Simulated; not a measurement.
## C2HFZn: single-point calculation

System: C2HFZn, SMILES C#[C][Zn][F].
Method: RKS HSE06 (plane-wave form)-D4/def2-TZVPP.

The geometry comes from this level: PBE0-D4/def2-TZVP.

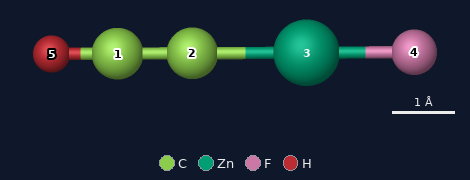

*The structure (ball-and-stick view, seen on its broad side; atoms are numbered from 1 in the order of the input). Sticks mark near contacts.*

**The input**
```yaml
crystal:
  periodic: [false, false, false]
  atoms:
    - {symbol: C, position_ang: [1.001009, 0.872568, 0.888578]}
    - {symbol: C, position_ang: [0.244348, 0.212998, 0.216758]}
    - {symbol: Zn, position_ang: [-0.912076, -0.795036, -0.809713]}
    - {symbol: F, position_ang: [-2.002400, -1.745458, -1.777358]}
    - {symbol: H, position_ang: [1.669120, 1.454929, 1.481735]}
basis:
  gaussian: {orbitals: def2-TZVPP}
hamiltonian: {xc: hse06, dispersion: d4}
output: {orbitals: {seedname: orbitals}}
```

Run on 2 threads of Arm Neoverse V1, 23 GiB of memory available, shared host.

Run as:
```bash
dft run in.yaml --threads 2 --pin off --events-out ev --progress --plain --max-ram 4352MiB
```

**What the program printed**
```
Functional definition: HSE06
  name "HSE06"
  cite "Heyd, Scuseria & Ernzerhof, J. Chem. Phys. 118, 8207 (2003) doi:10.1063/1.1564060"
  cite "Krukau, Vydrov, Izmaylov & Scuseria, J. Chem. Phys. 125, 224106 (2006) doi:10.1063/1.2404663"
  cite "Heyd & Scuseria, J. Chem. Phys. 120, 7274 (2004) doi:10.1063/1.1668634"
  cite "Ernzerhof & Perdew, J. Chem. Phys. 109, 3313 (1998) doi:10.1063/1.476928"
  cite "Perdew, Burke & Ernzerhof, Phys. Rev. Lett. 77, 3865 (1996) doi:10.1103/PhysRevLett.77.3865"
  parent pbe
  parameter a = 0.25
  parameter omega = 0.11/bohr
  # The whole range is PBE's own exchange, as in plane waves. The composition of these papers is wPBEh.
  exchange = pbe_x - a*pbe_x_sr(omega) + a*exact_x_sr(omega)
  correlation = pbe_c
1159 factors; their error is unknown
59 factors; integrals over basis functions are off by at most 5.8e-6 eV
mean field evaluation 1: about -53205.6066 eV, gradient 7.6e1 eV
mean field evaluation 2: about -53175.7671 eV, gradient 1.6e2 eV
mean field evaluation 4: about -53214.8145 eV, gradient 1.9e1 eV
mean field evaluation 8: about -53215.6295 eV, gradient 2.2e-1 eV
mean field evaluation 16: about -53215.7289 eV, gradient 2.5e-4 eV
mean field -53215.72885923 eV, -1955.6419646601 hartree, gradient 3.5e-5 eV, S^2 0.000000; 0 other end points of the search recorded, 0 dependent functions left out
reference -53215.72890258 eV, -1955.6419662531 hartree; 26, 26 occupied and 145, 145 virtual orbitals, 1159 factors
Total energy: -53215.78832199 eV, -1955.6441498763 hartree
```

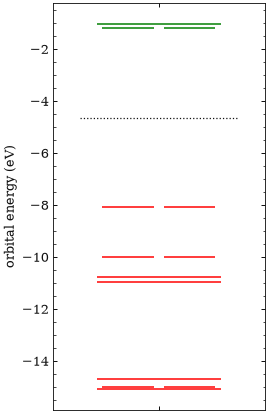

*Orbital energies near the frontier; the dotted line parts filled from empty levels, and levels within 0.02 eV of each other stand side by side.*

Highest filled −8.09 eV, lowest empty −1.18 eV, 6.91 eV apart.

**Summary**

- outcome: converged
- total energy: −53215.7883 eV
- mean-field energy: −53215.7289 eV
- dispersion energy: −0.0594 eV
- SCF solution under orbital rotations: stable
- HOMO: −8.09 eV
- LUMO: −1.18 eV
- wall time: 3 s (CPU time 5.6 s)
- peak memory: 0.35 GiB
